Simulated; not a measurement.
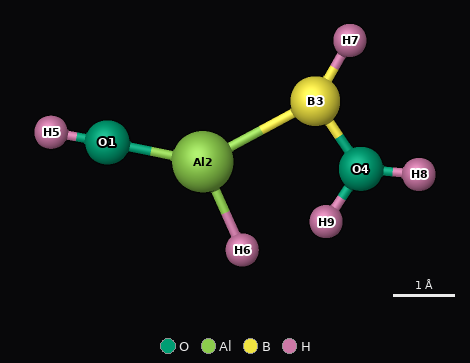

Fig. 1: The starting structure (ball-and-stick view, seen on its broad side; atoms are numbered from 1 in the order of the input). Sticks mark near contacts.

Geometry relaxation, with input and output: AlBH₅O₂ (charge +1) (part 1 of 2)

The run: geometry relaxation of AlBH₅O₂, charge +1. Method and program: RKS PBE0-D4/def2-TZVP.

Figures and captions count atoms from 1; the log counts them from 0 in places.

## Output
```
Functional definition: PBE0
  name "PBE0"
  cite "Adamo & Barone, J. Chem. Phys. 110, 6158 (1999) doi:10.1063/1.478522"
  cite "Perdew, Burke & Ernzerhof, Phys. Rev. Lett. 77, 3865 (1996) doi:10.1103/PhysRevLett.77.3865"
  parent pbe
  parameter a = 0.25
  parameter kappa = 0.804
  parameter beta = 0.06672455060314922
  exchange = (1 - a)*pbe_x(kappa = kappa, mu = beta*pi^2/3) + a*exact_x
  correlation = pbe_c(beta = beta)
970 factors; their error is unknown
mean field evaluation 1: about -11418.6195 eV, gradient 1.0e2 eV
mean field evaluation 2: about -11365.5028 eV, gradient 1.8e2 eV
mean field evaluation 4: about -11435.1372 eV, gradient 1.7e1 eV
mean field evaluation 8: about -11435.5677 eV, gradient 1.2e-1 eV
mean field evaluation 16: about -11435.5873 eV, gradient 4.3e-5 eV
mean field -11435.58726447 eV, -420.2500806496 hartree, gradient 4.3e-5 eV, S^2 0.000000; 0 other end points of the search recorded, 0 dependent functions left out
the calculation of the forces begins
reference -11435.58729890 eV, -420.2500819151 hartree; 19, 19 occupied and 141, 141 virtual orbitals, 970 factors
relax step   1: F+E_penalty+E_count = -11435.68094108 eV  Δ(F+E_penalty+E_count) = +0.000e0 eV  max|allowed force component| = 2.220e0 eV/Å  Δτ_max = 0.0000 Å  (27 SCF iters, accepted)
these checks for a lower state are left out or cut short: starts, cluster_reference, orbital_swaps, neighbouring_geometries, increment
970 factors; their error is unknown
mean field -11435.65542555 eV, -420.2525855233 hartree, gradient 2.4e-5 eV, S^2 0.000000; 0 other end points of the search recorded, 0 dependent functions left out
[... from here on the field's lines of each further geometry are left out, up to the last ...]
relax step   2: F+E_penalty+E_count = -11435.74907107 eV  Δ(F+E_penalty+E_count) = -6.813e-2 eV  max|allowed force component| = 9.814e-1 eV/Å  Δτ_max = 0.1946 Å  (29 SCF iters, accepted)
relax step   3: F+E_penalty+E_count = -11435.78891902 eV  Δ(F+E_penalty+E_count) = -3.985e-2 eV  max|allowed force component| = 6.902e-1 eV/Å  Δτ_max = 0.0929 Å  (30 SCF iters, accepted)
relax step   4: F+E_penalty+E_count = -11435.79249161 eV  Δ(F+E_penalty+E_count) = -3.573e-3 eV  max|allowed force component| = 5.788e-1 eV/Å  Δτ_max = 0.0101 Å  (32 SCF iters, accepted)
relax step   5: F+E_penalty+E_count = -11435.80641836 eV  Δ(F+E_penalty+E_count) = -1.393e-2 eV  max|allowed force component| = 2.278e-1 eV/Å  Δτ_max = 0.0652 Å  (31 SCF iters, accepted)
relax step   6: F+E_penalty+E_count = -11435.81033136 eV  Δ(F+E_penalty+E_count) = -3.913e-3 eV  max|allowed force component| = 6.030e-1 eV/Å  Δτ_max = 0.0525 Å  (31 SCF iters, accepted)
relax step   7: F+E_penalty+E_count = -11435.81980604 eV  Δ(F+E_penalty+E_count) = -9.475e-3 eV  max|allowed force component| = 6.672e-1 eV/Å  Δτ_max = 0.0286 Å  (31 SCF iters, accepted)
relax step   8: F+E_penalty+E_count = -11435.83670108 eV  Δ(F+E_penalty+E_count) = -1.690e-2 eV  max|allowed force component| = 8.298e-1 eV/Å  Δτ_max = 0.0434 Å  (31 SCF iters, accepted)
relax step   9: F+E_penalty+E_count = -11435.87880766 eV  Δ(F+E_penalty+E_count) = -4.211e-2 eV  max|allowed force component| = 1.056e0 eV/Å  Δτ_max = 0.0571 Å  (30 SCF iters, accepted)
relax step  10: F+E_penalty+E_count = -11435.95781819 eV  Δ(F+E_penalty+E_count) = -7.901e-2 eV  max|allowed force component| = 1.321e0 eV/Å  Δτ_max = 0.0904 Å  (30 SCF iters, accepted)
relax step  11: F+E_penalty+E_count = -11436.02888166 eV  Δ(F+E_penalty+E_count) = -7.106e-2 eV  max|allowed force component| = 3.617e0 eV/Å  Δτ_max = 0.1957 Å  (36 SCF iters, accepted)
relax step  12: F+E_penalty+E_count = -11436.32904374 eV  Δ(F+E_penalty+E_count) = -3.002e-1 eV  max|allowed force component| = 1.963e0 eV/Å  Δτ_max = 0.1942 Å  (29 SCF iters, accepted)
relax step  13: F+E_penalty+E_count = -11436.58469602 eV  Δ(F+E_penalty+E_count) = -2.557e-1 eV  max|allowed force component| = 1.057e0 eV/Å  Δτ_max = 0.2000 Å  (36 SCF iters, accepted)
relax step  14: F+E_penalty+E_count = -11436.67441866 eV  Δ(F+E_penalty+E_count) = -8.972e-2 eV  max|allowed force component| = 7.106e-1 eV/Å  Δτ_max = 0.0978 Å  (31 SCF iters, accepted)
relax step  15: F+E_penalty+E_count = -11436.70521376 eV  Δ(F+E_penalty+E_count) = -3.080e-2 eV  max|allowed force component| = 8.994e-1 eV/Å  Δτ_max = 0.1602 Å  (30 SCF iters, accepted)
relax step  16: F+E_penalty+E_count = -11436.73259075 eV  Δ(F+E_penalty+E_count) = -2.738e-2 eV  max|allowed force component| = 2.483e-1 eV/Å  Δτ_max = 0.2000 Å  (29 SCF iters, accepted)
relax step  17: F+E_penalty+E_count = -11436.73676083 eV  Δ(F+E_penalty+E_count) = -4.170e-3 eV  max|allowed force component| = 2.738e-1 eV/Å  Δτ_max = 0.1133 Å  (29 SCF iters, accepted)
relax step  18: F+E_penalty+E_count = -11436.74283501 eV  Δ(F+E_penalty+E_count) = -6.074e-3 eV  max|allowed force component| = 7.112e-2 eV/Å  Δτ_max = 0.0721 Å  (31 SCF iters, accepted)
relax step  19: F+E_penalty+E_count = -11436.74387539 eV  Δ(F+E_penalty+E_count) = -1.040e-3 eV  max|allowed force component| = 4.055e-2 eV/Å  Δτ_max = 0.0328 Å  (30 SCF iters, accepted)
relax step  20: F+E_penalty+E_count = -11436.74407755 eV  Δ(F+E_penalty+E_count) = -2.022e-4 eV  max|allowed force component| = 6.493e-2 eV/Å  Δτ_max = 0.0319 Å  (31 SCF iters, accepted)
relax step  21: F+E_penalty+E_count = -11436.74449298 eV  Δ(F+E_penalty+E_count) = -4.154e-4 eV  max|allowed force component| = 1.158e-1 eV/Å  Δτ_max = 0.0145 Å  (30 SCF iters, accepted)
relax step  22: F+E_penalty+E_count = -11436.74524715 eV  Δ(F+E_penalty+E_count) = -7.542e-4 eV  max|allowed force component| = 9.189e-2 eV/Å  Δτ_max = 0.0139 Å  (31 SCF iters, accepted)
relax step  23: F+E_penalty+E_count = -11436.74592435 eV  Δ(F+E_penalty+E_count) = -6.772e-4 eV  max|allowed force component| = 5.768e-2 eV/Å  Δτ_max = 0.0294 Å  (30 SCF iters, accepted)
relax step  24: F+E_penalty+E_count = -11436.73041758 eV  Δ(F+E_penalty+E_count) = +1.551e-2 eV  max|allowed force component| = 1.274e0 eV/Å  Δτ_max = 0.1183 Å  (29 SCF iters, rejected (line search))
relax step  25: F+E_penalty+E_count = -11436.74759514 eV  Δ(F+E_penalty+E_count) = -1.671e-3 eV  max|allowed force component| = 1.014e-1 eV/Å  Δτ_max = 0.0591 Å  (30 SCF iters, accepted)
relax step  26: F+E_penalty+E_count = -11436.74095641 eV  Δ(F+E_penalty+E_count) = +6.639e-3 eV  max|allowed force component| = 8.152e-1 eV/Å  Δτ_max = 0.0855 Å  (27 SCF iters, rejected (line search))
relax step  27: F+E_penalty+E_count = -11436.74885244 eV  Δ(F+E_penalty+E_count) = -1.257e-3 eV  max|allowed force component| = 4.232e-2 eV/Å  Δτ_max = 0.0428 Å  (30 SCF iters, accepted)
relax step  28: F+E_penalty+E_count = -11436.74899760 eV  Δ(F+E_penalty+E_count) = -1.452e-4 eV  max|allowed force component| = 3.411e-2 eV/Å  Δτ_max = 0.0068 Å  (31 SCF iters, accepted)
relax step  29: F+E_penalty+E_count = -11436.74912085 eV  Δ(F+E_penalty+E_count) = -1.232e-4 eV  max|allowed force component| = 1.845e-1 eV/Å  Δτ_max = 0.0351 Å  (30 SCF iters, accepted)
relax step  30: F+E_penalty+E_count = -11436.74946191 eV  Δ(F+E_penalty+E_count) = -3.411e-4 eV  max|allowed force component| = 3.658e-2 eV/Å  Δτ_max = 0.0094 Å  (30 SCF iters, accepted)
relax step  31: F+E_penalty+E_count = -11436.74948686 eV  Δ(F+E_penalty+E_count) = -2.495e-5 eV  max|allowed force component| = 3.642e-2 eV/Å  Δτ_max = 0.0078 Å  (31 SCF iters, accepted)
the calculation of the forces begins
reference -11436.64624755 eV, -420.2889975603 hartree; 19, 19 occupied and 141, 141 virtual orbitals, 970 factors
relax step  32: F+E_penalty+E_count = -11436.74953259 eV  Δ(F+E_penalty+E_count) = -4.573e-5 eV  max|allowed force component| = 3.451e-3 eV/Å  Δτ_max = 0.0037 Å  (24 SCF iters, accepted)
```

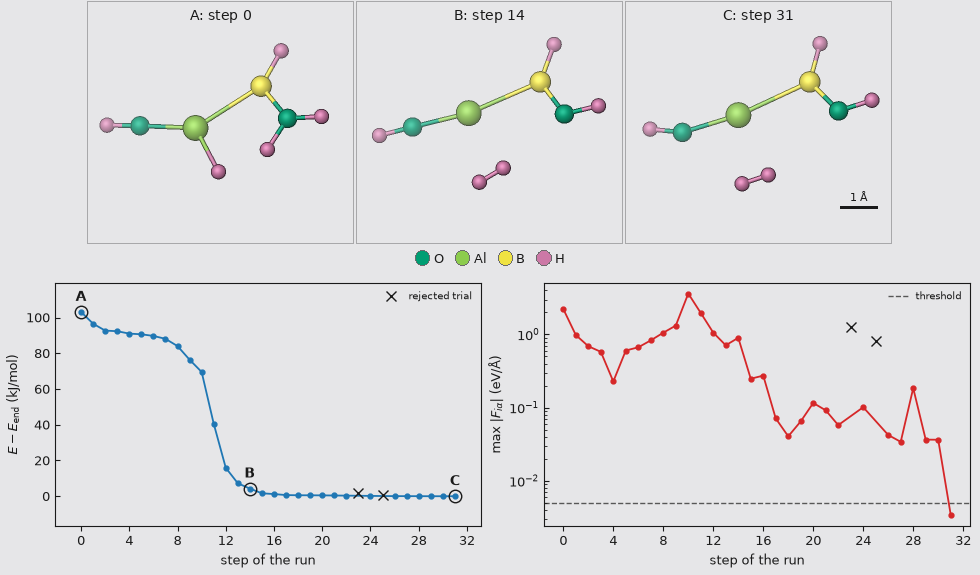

Fig. 2: Frames of the relaxation (ball-and-stick view, seen at a tilt) above the curves, on which the letters mark them (the first geometry is step 0 here and step 1 in the log).

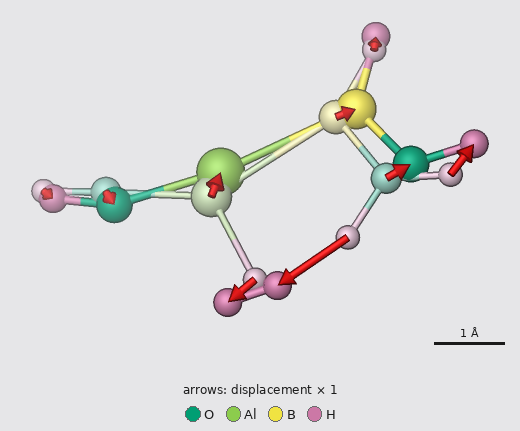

Fig. 3: Start (faint) and end (solid) with the displacements as red arrows, at true length (ball-and-stick view, seen at a tilt). The two geometries are laid on each other by the best rigid fit. H9 moves most after the best rigid fit: 1.23 Å. By element the largest moves are H 1.23 Å, O 0.41 Å, Al 0.41 Å, B 0.32 Å. Among the contacts that change: O4–H9 1.057 → 2.625 Å, H6–H9 1.474 → 0.764 Å, Al2–H6 1.615 → 2.173 Å, B3–O4 1.362 → 1.326 Å. New bonds form: H6–H9 (1.47 → 0.76 Å). Bonds break: Al2–H6 (1.61 → 2.17 Å), O4–H9 (1.06 → 2.62 Å). Among the angles that change: O1–Al2–B3 140.0° → 170.8°, Al2–B3–H7 148.0° → 123.8°, Al2–O1–H5 178.8° → 154.7°. Over 31 geometry steps the energy falls by 103.1 kJ/mol. The largest force component goes from 2.2 to 0.0035 eV/Å. The line search rejected the trial steps at points 23, 25 (counted from 0) and went back. (Atoms are counted from 1 in the order of the input.)

```
970 factors; their error is unknown
mean field -11436.64621434 eV, -420.2889963398 hartree, gradient 1.5e-5 eV, S^2 0.000000; 1 other end points of the search recorded, 0 dependent functions left out
the calculation of the forces begins
reference -11436.64624755 eV, -420.2889975603 hartree; 19, 19 occupied and 141, 141 virtual orbitals, 970 factors
Total energy: -11436.74956581 eV, -420.2927944361 hartree
Atom 0 at     0.255368     1.699799    -1.778512 Å, force     0.000119    -0.000226    -0.000708 eV/Å
Atom 1 at     0.098337     0.402356    -0.814813 Å, force    -0.000206    -0.000544    -0.000738 eV/Å
Atom 2 at    -0.091626    -1.509026     0.173098 Å, force     0.000530    -0.001356     0.001806 eV/Å
Atom 3 at    -0.207285    -1.307711     1.478947 Å, force    -0.000043     0.001712    -0.001150 eV/Å
Atom 4 at     0.358005     2.144220    -2.615965 Å, force    -0.000425    -0.001784     0.003451 eV/Å
Atom 5 at     0.024177     1.918870     0.739829 Å, force     0.000046     0.001923     0.000557 eV/Å
Atom 6 at    -0.088281    -2.553556    -0.398022 Å, force    -0.000201    -0.000359    -0.001542 eV/Å
Atom 7 at    -0.300231    -2.089058     2.042656 Å, force     0.000083     0.000198    -0.000821 eV/Å
Atom 8 at    -0.048474     1.294096     1.172791 Å, force     0.000096     0.000438    -0.000855 eV/Å
Dipole moment:    -0.004851    -0.126272    -0.013837 e Å
```

## Trajectory as extended XYZ (Å, eV, eV/Å), 32 frames, from step=1 to step=32
```
9
Properties=species:S:1:pos:R:3:forces:R:3 step=1 energy=-11435.68094
O     0.2776    1.6307   -2.0160    0.0330   0.1379  -0.2482
Al    0.1043    0.7799   -0.6516    0.0777   0.0977  -0.8470
B    -0.0637   -1.2394    0.0020    0.1904  -0.0369  -1.8829
O    -0.1750   -0.9331    1.3240   -0.1826   0.7891   2.2201
H     0.3814    2.1492   -2.8085   -0.0227  -0.0920   0.1896
H    -0.0103    1.4070    0.8322   -0.0644  -0.1959   0.5727
H    -0.0928   -2.3737   -0.2803   -0.0161  -0.3611  -0.0466
H    -0.2785   -1.5265    2.0854   -0.0261  -0.1983   0.1540
H    -0.1430    0.1059    1.5127    0.0107  -0.1405  -0.1117
9
Properties=species:S:1:pos:R:3:forces:R:3 step=2 energy=-11435.74907
O     0.2825    1.6752   -2.0585   -0.0111  -0.0705   0.0773
Al    0.1098    0.7580   -0.7347    0.0264   0.0379  -0.1132
B    -0.0594   -1.2375    0.0074    0.0354  -0.2055  -0.6856
O    -0.1803   -0.9029    1.3548   -0.0993  -0.5988   0.9814
H     0.3855    2.2318   -2.8224   -0.0094  -0.0202   0.0764
H    -0.0227    1.2144    0.8566    0.0283   0.5523   0.1260
H    -0.0946   -2.3876   -0.2508   -0.0060  -0.1045   0.0323
H    -0.2887   -1.4873    2.1269    0.0142  -0.1070  -0.1435
H    -0.1322    0.1359    1.5206    0.0214   0.5163  -0.3511
9
Properties=species:S:1:pos:R:3:forces:R:3 step=3 energy=-11435.78892
O     0.2848    1.6663   -2.0495   -0.0046  -0.0502   0.0402
Al    0.1078    0.7652   -0.7165   -0.0253   0.0463   0.0237
B    -0.0691   -1.2568   -0.0063    0.0806   0.0318  -0.4706
O    -0.1691   -0.9169    1.3501   -0.1451  -0.2086   0.6902
H     0.3904    2.2143   -2.8187   -0.0054  -0.0072   0.0606
H    -0.0179    1.3043    0.8797   -0.0260  -0.0220  -0.1032
H    -0.1015   -2.4105   -0.2576    0.0002  -0.0450   0.0090
H    -0.2649   -1.4975    2.1264   -0.0104  -0.0642  -0.0929
H    -0.1605    0.1315    1.4925    0.1360   0.3191  -0.1571
9
Properties=species:S:1:pos:R:3:forces:R:3 step=4 energy=-11435.79249
O     0.2843    1.6674   -2.0472   -0.0051  -0.0520   0.0430
Al    0.1081    0.7623   -0.7173   -0.0211   0.0333   0.0120
B    -0.0683   -1.2601   -0.0078    0.0673   0.0449  -0.3689
O    -0.1705   -0.9152    1.3501   -0.1269  -0.2490   0.5788
H     0.3893    2.2182   -2.8142   -0.0039   0.0006   0.0492
H    -0.0176    1.2994    0.8793   -0.0225  -0.0114  -0.0961
H    -0.1014   -2.4150   -0.2553    0.0006  -0.0339   0.0058
H    -0.2675   -1.4930    2.1281   -0.0090  -0.0624  -0.0884
H    -0.1564    0.1361    1.4844    0.1207   0.3299  -0.1355
9
Properties=species:S:1:pos:R:3:forces:R:3 step=5 energy=-11435.80642
O     0.2794    1.6736   -2.0360   -0.0018  -0.0279   0.0036
Al    0.1101    0.7433   -0.7260    0.0172  -0.0698  -0.0439
B    -0.0596   -1.2764   -0.0119   -0.0476   0.0592   0.2278
O    -0.1859   -0.9127    1.3562    0.0697  -0.1055  -0.1254
H     0.3803    2.2436   -2.7888   -0.0020   0.0175   0.0213
H    -0.0172    1.2783    0.8654    0.0269  -0.0131   0.0567
H    -0.0967   -2.4363   -0.2438   -0.0009   0.0212  -0.0213
H    -0.2973   -1.4804    2.1379    0.0173  -0.0450  -0.0544
H    -0.1131    0.1670    1.4468   -0.0787   0.1636  -0.0644
9
Properties=species:S:1:pos:R:3:forces:R:3 step=6 energy=-11435.81033
O     0.2834    1.6782   -2.0296   -0.0044  -0.0399   0.0338
Al    0.1079    0.7282   -0.7354   -0.0090  -0.1262  -0.1130
B    -0.0689   -1.2863   -0.0143   -0.0306   0.0681   0.6030
O    -0.1725   -0.9087    1.3595   -0.0116  -0.1603  -0.5104
H     0.3880    2.2621   -2.7708    0.0018   0.0339   0.0041
H    -0.0171    1.2464    0.8640   -0.0399   0.0888   0.1199
H    -0.1078   -2.4497   -0.2361    0.0109   0.0658  -0.0420
H    -0.2714   -1.4691    2.1463   -0.0138  -0.0803  -0.0340
H    -0.1417    0.1990    1.4165    0.0967   0.1501  -0.0614
9
Properties=species:S:1:pos:R:3:forces:R:3 step=7 energy=-11435.81981
O     0.2821    1.6777   -2.0246   -0.0053  -0.0371   0.0430
Al    0.1085    0.7167   -0.7385    0.0008  -0.1336  -0.1674
B    -0.0680   -1.2930   -0.0115   -0.0460   0.0795   0.6672
O    -0.1743   -0.9067    1.3559   -0.0024  -0.2460  -0.4764
H     0.3855    2.2698   -2.7595    0.0017   0.0368   0.0051
H    -0.0165    1.2364    0.8675   -0.0373   0.0842   0.1496
H    -0.1073   -2.4563   -0.2332    0.0119   0.0679  -0.0555
H    -0.2755   -1.4646    2.1454   -0.0043  -0.0559  -0.0847
H    -0.1345    0.2201    1.3986    0.0808   0.2043  -0.0808
9
Properties=species:S:1:pos:R:3:forces:R:3 step=8 energy=-11435.83670
O     0.2814    1.6787   -2.0182   -0.0050  -0.0247   0.0467
Al    0.1088    0.6985   -0.7468    0.0073  -0.1561  -0.2350
B    -0.0687   -1.3039   -0.0068   -0.0625   0.0979   0.8298
O    -0.1736   -0.9047    1.3540    0.0057  -0.3646  -0.6392
H     0.3841    2.2852   -2.7423   -0.0013   0.0228   0.0281
H    -0.0164    1.2173    0.8722   -0.0425   0.1295   0.1740
H    -0.1092   -2.4676   -0.2278    0.0156   0.0826  -0.0752
H    -0.2762   -1.4564    2.1451   -0.0115  -0.1223  -0.0356
H    -0.1303    0.2529    1.3706    0.0940   0.3349  -0.0936
9
Properties=species:S:1:pos:R:3:forces:R:3 step=9 energy=-11435.87881
O     0.2812    1.6785   -2.0163   -0.0171  -0.0798   0.1389
Al    0.1087    0.6785   -0.7607    0.0075  -0.2561  -0.2904
B    -0.0705   -1.3141    0.0040   -0.0790   0.0760   1.0559
O    -0.1728   -0.9199    1.3600    0.0225  -0.1436  -0.8329
H     0.3834    2.2985   -2.7273    0.0073   0.0796  -0.0290
H    -0.0140    1.2231    0.8706   -0.0899  -0.0875   0.3886
H    -0.1104   -2.4757   -0.2298    0.0193   0.0900  -0.1195
H    -0.2773   -1.4759    2.1474   -0.0070  -0.1402  -0.0823
H    -0.1283    0.3069    1.3522    0.1364   0.4618  -0.2293
9
Properties=species:S:1:pos:R:3:forces:R:3 step=10 energy=-11435.95782
O     0.2790    1.6790   -2.0017    0.0132   0.1378  -0.0581
Al    0.1090    0.6371   -0.7795    0.0319  -0.2579  -0.4634
B    -0.0702   -1.3371    0.0163   -0.1190   0.1557   1.3207
O    -0.1714   -0.9130    1.3551   -0.0094  -0.9443  -0.7672
H     0.3801    2.3317   -2.6925   -0.0315  -0.1599   0.2378
H    -0.0157    1.1892    0.8816   -0.0300   0.4557   0.1837
H    -0.1140   -2.4985   -0.2217    0.0279   0.1113  -0.1420
H    -0.2819   -1.4633    2.1485    0.0174  -0.1204  -0.2443
H    -0.1151    0.3749    1.2940    0.0995   0.6220  -0.0673
```

Timing: the PBE0-D4/def2-TZVP relaxation behind this (9 atoms in its input) took 93 s of wall time on 2 threads of Arm Neoverse V2. The command was `dft run in.yaml --threads 2 --pin off --events-out ev --progress --plain --max-ram 4352MiB`. The host was shared, so the time is rough. The program was a development build.
